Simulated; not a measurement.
C2H3FSe: single-point calculation

C2H3FSe, computed with RKS BHLYP-D4/def2-TZVPP.

The geometry comes from this level: PBE0-D4/def2-TZVP.

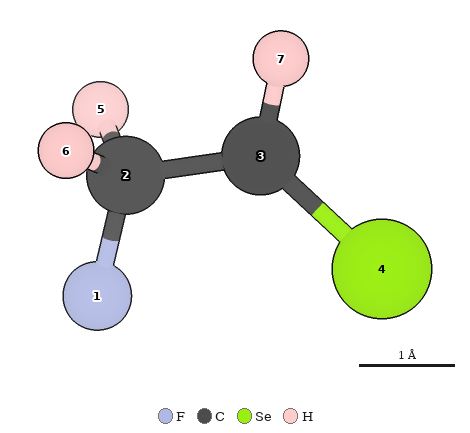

The structure (ball-and-stick view, seen at a tilt; atoms are numbered from 1 in the order of the input).

Summary

| quantity | value |
| --- | --- |
| outcome | converged |
| total energy | −70187.6691 eV |
| mean-field energy | −70187.5117 eV |
| dispersion energy | −0.1575 eV |
| SCF solution under orbital rotations | stable |
| HOMO | −7.41 eV |
| LUMO | −1.60 eV |
| hardware | 2 threads of Arm Neoverse V1, 23 GiB of memory available, shared host |
| wall time | 3.3 s (CPU time 6.3 s) |
| peak memory | 0.4 GiB |

The input
```yaml
crystal:
  periodic: [false, false, false]
  atoms:
    - {symbol: F, position_ang: [-1.461424, 0.792068, 0.210374]}
    - {symbol: C, position_ang: [-0.120404, 0.571495, 0.296795]}
    - {symbol: C, position_ang: [0.326825, -0.689479, -0.335162]}
    - {symbol: Se, position_ang: [-0.666173, -1.872410, -1.148368]}
    - {symbol: H, position_ang: [0.408684, 1.412958, -0.174483]}
    - {symbol: H, position_ang: [0.169690, 0.560354, 1.357838]}
    - {symbol: H, position_ang: [1.404001, -0.843086, -0.252693]}
basis:
  gaussian: {orbitals: def2-TZVPP}
hamiltonian: {xc: {name: BHLYP}, dispersion: d4}
output: {orbitals: {seedname: orbitals}}
```

Launched with:
```bash
dft run in.yaml --threads 2 --pin off --events-out ev --progress --plain --max-ram 4352MiB
```

Output
```
Functional definition: BHLYP
  name "BHLYP"
  cite "Becke, J. Chem. Phys. 98, 1372 (1993) doi:10.1063/1.464304"
  cite "Becke, Phys. Rev. A 38, 3098 (1988) doi:10.1103/PhysRevA.38.3098"
  cite "Lee, Yang & Parr, Phys. Rev. B 37, 785 (1988) doi:10.1103/PhysRevB.37.785"
  parameter a = 0.5
  exchange = (1 - a)*b88_x + a*exact_x
  correlation = lyp_c
1259 factors; their error is unknown
mean field evaluation 1: about -70183.9526 eV, gradient 3.5e1 eV
mean field evaluation 2: about -70182.5997 eV, gradient 4.1e1 eV
mean field evaluation 4: about -70186.6108 eV, gradient 2.9e0 eV
mean field evaluation 8: about -70186.6236 eV, gradient 4.9e-2 eV
mean field evaluation 16: about -70187.5115 eV, gradient 6.7e-5 eV
mean field -70187.51150438 eV, -2579.3434729820 hartree, gradient 6.7e-5 eV, S^2 0.000000; 0 other end points of the search recorded, 0 dependent functions left out
reference -70187.51165451 eV, -2579.3434784992 hartree; 29, 29 occupied and 154, 154 virtual orbitals, 1259 factors
Total energy: -70187.66911798 eV, -2579.3492651749 hartree
```

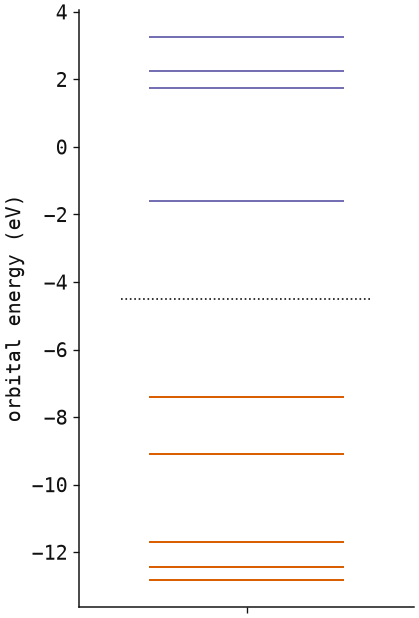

Orbital energies near the frontier; the dotted line parts filled from empty levels, and levels within 0.02 eV of each other stand side by side. Highest filled −7.41 eV, lowest empty −1.60 eV, 5.81 eV apart.
